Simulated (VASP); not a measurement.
# A vacancy on the Mg site in Mg (Magnesium), part 2 of 4

Aim: the formation energy and local structure of a vacancy on the Mg site in Mg (Magnesium). The start is a cell from a database of measured crystal structures.

VASP 6.6.1; PBE; plane waves and PAW (Mg).

So far. Step 2 (Relaxing the host crystal): The run ended after 6 ionic steps, 0.003 eV below its first step, once forces and stress met EDIFFG = -0.02.

## 3. The supercell without the defect

System of this step: Mg (Magnesium). It takes space group P6_3/mmc (No. 194, hexagonal). Conventional cell: a = 3.209 Å, b = 3.209 Å, c = 5.123 Å, α = 90.00°, β = 90.00°, γ = 120.00°. Mg has 12 Mg at 3.16 to 3.21 Å nearest.

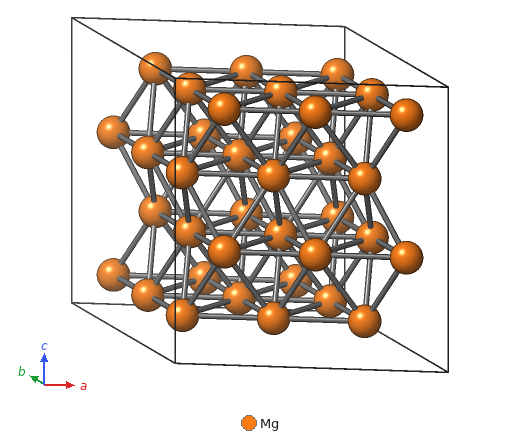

The cell of this step (magnesium orange).

The same cell, mesh and cutoff without the defect give the energy to subtract and, in a gapped host, the band edges to count from, so that most errors cancel.

The input, INCAR:

```
SYSTEM = Mg
PREC = Normal
ENCUT = 300
EDIFF = 1E-05
NELM = 120
ISMEAR = 1
SIGMA = 0.2
LREAL = Auto
ALGO = Fast
GGA = PE
NBANDS = 64
LORBIT = 11
LWAVE = .FALSE.
LCHARG = .FALSE.
KPAR = 4
LASPH = .TRUE.
```

The input, POSCAR:

```
Mg
1.0
    9.6262608162      0.0000000000      0.0000000000
   -4.8131304081      8.3365864104      0.0000000000
    0.0000000000      0.0000000000     10.2454401418
Mg
36
Direct
    0.2222222222      0.1111111111      0.3750000000
    0.2222222222      0.1111111111      0.8750000000
    0.2222222222      0.4444444444      0.3750000000
    0.2222222222      0.4444444444      0.8750000000
    0.2222222222      0.7777777778      0.3750000000
    0.2222222222      0.7777777778      0.8750000000
    0.5555555556      0.1111111111      0.3750000000
    0.5555555556      0.1111111111      0.8750000000
    0.5555555556      0.4444444444      0.3750000000
    0.5555555556      0.4444444444      0.8750000000
    0.5555555556      0.7777777778      0.3750000000
    0.5555555556      0.7777777778      0.8750000000
    0.8888888889      0.1111111111      0.3750000000
    0.8888888889      0.1111111111      0.8750000000
    0.8888888889      0.4444444444      0.3750000000
    0.8888888889      0.4444444444      0.8750000000
    0.8888888889      0.7777777778      0.3750000000
    0.8888888889      0.7777777778      0.8750000000
    0.1111111111      0.2222222222      0.1250000000
    0.1111111111      0.2222222222      0.6250000000
    0.1111111111      0.5555555556      0.1250000000
    0.1111111111      0.5555555556      0.6250000000
    0.1111111111      0.8888888889      0.1250000000
    0.1111111111      0.8888888889      0.6250000000
    0.4444444444      0.2222222222      0.1250000000
    0.4444444444      0.2222222222      0.6250000000
    0.4444444444      0.5555555556      0.1250000000
    0.4444444444      0.5555555556      0.6250000000
    0.4444444444      0.8888888889      0.1250000000
    0.4444444444      0.8888888889      0.6250000000
    0.7777777778      0.2222222222      0.1250000000
    0.7777777778      0.2222222222      0.6250000000
    0.7777777778      0.5555555556      0.1250000000
    0.7777777778      0.5555555556      0.6250000000
    0.7777777778      0.8888888889      0.1250000000
    0.7777777778      0.8888888889      0.6250000000
```

The input, KPOINTS:

```
Automatic mesh
0
Gamma
4 4 4
0 0 0
```

PAW data sets: Mg (PBE family, release 64).

Run with:

```sh
$ mpirun -np 4 vasp_std
```

Output:

```text
[banner, memory and clock lines left out]
running    4 mpi-ranks, on    1 nodes
 distrk:  each k-point on    1 cores,    4 groups
 distr:  one band on    1 cores,    1 groups

 POSCAR found type information on POSCAR Mg
 POSCAR found :  1 types and      36 ions
 LDA part: xc-table for (Slater+PW92), standard interpolation
 POSCAR, INCAR and KPOINTS ok, starting setup
 FFT: planning ... GRIDC
 FFT: planning ... GRID_SOFT
 FFT: planning ... GRID
 WAVECAR not read
 entering main loop
       N       E                     dE             d eps       ncg     rms          rms(c)
DAV:   1     0.387414343924E+02    0.38741E+02   -0.14858E+04  1536   0.532E+02
DAV:   2    -0.500410840598E+02   -0.88783E+02   -0.82779E+02  1808   0.762E+01
DAV:   3    -0.543726121796E+02   -0.43315E+01   -0.41616E+01  1944   0.134E+01
DAV:   4    -0.544356613423E+02   -0.63049E-01   -0.62792E-01  1792   0.182E+00
DAV:   5    -0.544363496413E+02   -0.68830E-03   -0.68816E-03  1856   0.214E-01    0.410E+00
RMM:   6    -0.543315096146E+02    0.10484E+00   -0.86011E-03  1571   0.410E-01    0.262E+00
RMM:   7    -0.541982896813E+02    0.13322E+00   -0.35928E-02  1614   0.778E-01    0.131E-01
RMM:   8    -0.541984901947E+02   -0.20051E-03   -0.17977E-03  1691   0.174E-01    0.314E-02
RMM:   9    -0.541984770554E+02    0.13139E-04   -0.16657E-04  1767   0.479E-02    0.338E-03
RMM:  10    -0.541984769553E+02    0.10011E-06   -0.31333E-05  1596   0.194E-02
   1 F= -.54198477E+02 E0= -.54197491E+02  d E =-.295799E-02
```

Elapsed: 28 s, on 4 MPI ranks of Intel Xeon 6975P-C (Granite Rapids), shared host; peak memory 1.5 GiB; 1.8 min of CPU time.

OUTCAR, selected parts (step 3):

```text
  LATTYP: Found a hexagonal cell.
 ALAT       =     9.6262608162
 C/A-ratio  =     1.0643218938

 Found     12 irreducible k-points:

   k-points           NKPTS =     12   k-points in BZ     NKDIM =     12   number of bands    NBANDS=     64

   dimension x,y,z NGX =    42 NGY =   42 NGZ =   48
   dimension x,y,z NGXF=    84 NGYF=   84 NGZF=   96

   ENCUT  =  300.0 eV  22.05 Ry    4.70 a.u.  13.59 13.59 14.47*2*pi/ulx,y,z

   NELECT =      72.0000    total number of electrons

 E-fermi :   2.5927

 k-point     1 :       0.0000    0.0000    0.0000
  band No.  band energies     occupation
    ...
     25       1.9870      2.00016
     26       1.9946      2.00020
     27       1.9946      2.00020
     28       1.9946      2.00020
     29       1.9946      2.00020
     30       2.8187     -0.06777
     31       2.8187     -0.06777
     32       2.8187     -0.06777
     33       2.8187     -0.06777
     34       3.0393     -0.00703
    ...

 k-point     2 :       0.2500    0.0000    0.0000
  band No.  band energies     occupation
    ...
     29       1.8954      2.00001
     30       2.0904      2.00220
     31       2.1130      2.00360
     32       2.1130      2.00360
     33       2.1713      2.01114
     34       2.6672      0.41537
     35       2.6672      0.41537
     36       2.7173      0.13989
     37       2.9891     -0.01696
     38       2.9891     -0.01695
    ...

  Total        0.1675893      0.1675893     -0.2224375      0.0000000     -0.0000000      0.0000000
  in kB        0.3265731      0.3265731     -0.4334531      0.0000000     -0.0000000      0.0000000
  external PRESSURE =       0.0732310 kB  Pullay stress =       0.0000000 kB

  energy-cutoff  :      300.00
  volume of cell :      822.20
      direct lattice vectors                 reciprocal lattice vectors
     9.626260816  0.000000000  0.000000000     0.103882496  0.059976587  0.000000000
    -4.813130408  8.336586410  0.000000000     0.000000000  0.119953174  0.000000000
     0.000000000  0.000000000 10.245440142     0.000000000  0.000000000  0.097604396

 POSITION                                       TOTAL-FORCE (eV/Angst)
 -----------------------------------------------------------------------------------
      1.60438      0.92629      3.84204        -0.000000     -0.000000     -0.000000
      1.60438      0.92629      8.96476         0.000000      0.000000      0.000000
      0.00000      3.70515      3.84204         0.000000      0.000000     -0.000000
      0.00000      3.70515      8.96476         0.000000      0.000000     -0.000000
     -1.60438      6.48401      3.84204        -0.000000      0.000000      0.000000
     -1.60438      6.48401      8.96476         0.000000     -0.000000      0.000000
      4.81313      0.92629      3.84204        -0.000000     -0.000000     -0.000000
      4.81313      0.92629      8.96476        -0.000000      0.000000      0.000000
      3.20875      3.70515      3.84204         0.000000     -0.000000     -0.000000
      3.20875      3.70515      8.96476        -0.000000      0.000000      0.000000
      1.60438      6.48401      3.84204         0.000000      0.000000      0.000000
      1.60438      6.48401      8.96476        -0.000000     -0.000000      0.000000
      8.02188      0.92629      3.84204        -0.000000     -0.000000     -0.000000
      8.02188      0.92629      8.96476        -0.000000      0.000000      0.000000
      6.41751      3.70515      3.84204        -0.000000      0.000000     -0.000000
      6.41751      3.70515      8.96476        -0.000000      0.000000     -0.000000
      4.81313      6.48401      3.84204        -0.000000      0.000000      0.000000
      4.81313      6.48401      8.96476        -0.000000     -0.000000      0.000000
      0.00000      1.85257      1.28068         0.000000      0.000000      0.000000
      0.00000      1.85257      6.40340         0.000000     -0.000000      0.000000
     -1.60438      4.63144      1.28068         0.000000     -0.000000     -0.000000
     -1.60438      4.63144      6.40340        -0.000000     -0.000000      0.000000
     -3.20875      7.41030      1.28068         0.000000     -0.000000      0.000000
     -3.20875      7.41030      6.40340         0.000000     -0.000000      0.000000
      3.20875      1.85257      1.28068        -0.000000      0.000000     -0.000000
      3.20875      1.85257      6.40340        -0.000000     -0.000000      0.000000
      1.60438      4.63144      1.28068         0.000000     -0.000000      0.000000
      1.60438      4.63144      6.40340         0.000000      0.000000     -0.000000
     -0.00000      7.41030      1.28068         0.000000     -0.000000      0.000000
     -0.00000      7.41030      6.40340        -0.000000     -0.000000      0.000000
      6.41751      1.85257      1.28068         0.000000      0.000000     -0.000000
      6.41751      1.85257      6.40340         0.000000     -0.000000     -0.000000
      4.81313      4.63144      1.28068        -0.000000     -0.000000     -0.000000
      4.81313      4.63144      6.40340        -0.000000      0.000000     -0.000000
      3.20875      7.41030      1.28068         0.000000      0.000000     -0.000000
      3.20875      7.41030      6.40340         0.000000      0.000000     -0.000000
 -----------------------------------------------------------------------------------
    total drift:                                0.000000     -0.000000     -0.000000

  FREE ENERGIE OF THE ION-ELECTRON SYSTEM (eV)
  ---------------------------------------------------
  free  energy   TOTEN  =       -54.1984769553 eV

  energy  without entropy=      -54.1955189675  energy(sigma->0) =      -54.19749096

 total charge
# of ion       s       p       d       tot
------------------------------------------
    1        0.208   0.128   0.011   0.347
    2        0.208   0.128   0.011   0.347
    3        0.208   0.128   0.011   0.347
    4        0.208   0.128   0.011   0.347
    5        0.208   0.128   0.011   0.347
    6        0.208   0.128   0.011   0.347
    7        0.208   0.128   0.011   0.347
    8        0.208   0.128   0.011   0.347
    9        0.208   0.128   0.011   0.347
   10        0.208   0.128   0.011   0.347
   11        0.208   0.128   0.011   0.347
   12        0.208   0.128   0.011   0.347
   13        0.208   0.128   0.011   0.347
   14        0.208   0.128   0.011   0.347
   15        0.208   0.128   0.011   0.347
   16        0.208   0.128   0.011   0.347
   17        0.208   0.128   0.011   0.347
   18        0.208   0.128   0.011   0.347
   19        0.208   0.128   0.011   0.347
   20        0.208   0.128   0.011   0.347
   21        0.208   0.128   0.011   0.347
   22        0.208   0.128   0.011   0.347
   23        0.208   0.128   0.011   0.347
   24        0.208   0.128   0.011   0.347
   25        0.208   0.128   0.011   0.347
   26        0.208   0.128   0.011   0.347
   27        0.208   0.128   0.011   0.347
   28        0.208   0.128   0.011   0.347
   29        0.208   0.128   0.011   0.347
   30        0.208   0.128   0.011   0.347
   31        0.208   0.128   0.011   0.347
   32        0.208   0.128   0.011   0.347
   33        0.208   0.128   0.011   0.347
   34        0.208   0.128   0.011   0.347
   35        0.208   0.128   0.011   0.347
   36        0.208   0.128   0.011   0.347
--------------------------------------------------
tot          7.481   4.616   0.413  12.509

[... 2 parts as in an earlier step ...]

[... 7 further parts left out ...]
```

Numbers from this step:

```yaml
electronic_steps: 10
electrons: 72
free_energy_toten: -54.1985 eV
energy_at_zero_smearing: -54.1975 eV
fermi_energy: 2.593 eV
```

The host is treated as a metal, as its relaxation found a gap under 0.3 eV or none, and only the neutral defect is run.

[end of part 2 of 4]

[Lines on the potential files, build, host, timing and source positions are cut from VASP's logs without a mark.]

[Logs are printed without paths, hosts, clocks, repeated set-up lines and the standing remarks that a program may print on its own settings, such as how far it seeks lower states.]

[Hosts, paths, dates, database ids (printed as entryN), source tags and the programs' standing remarks are cut or masked in the printed files.]

[Runs that stopped without an error message from VASP are left out.]

[In band tables of VASP the shares of atoms and orbitals are scaled to a sum of 1 inside the atoms' spheres.]
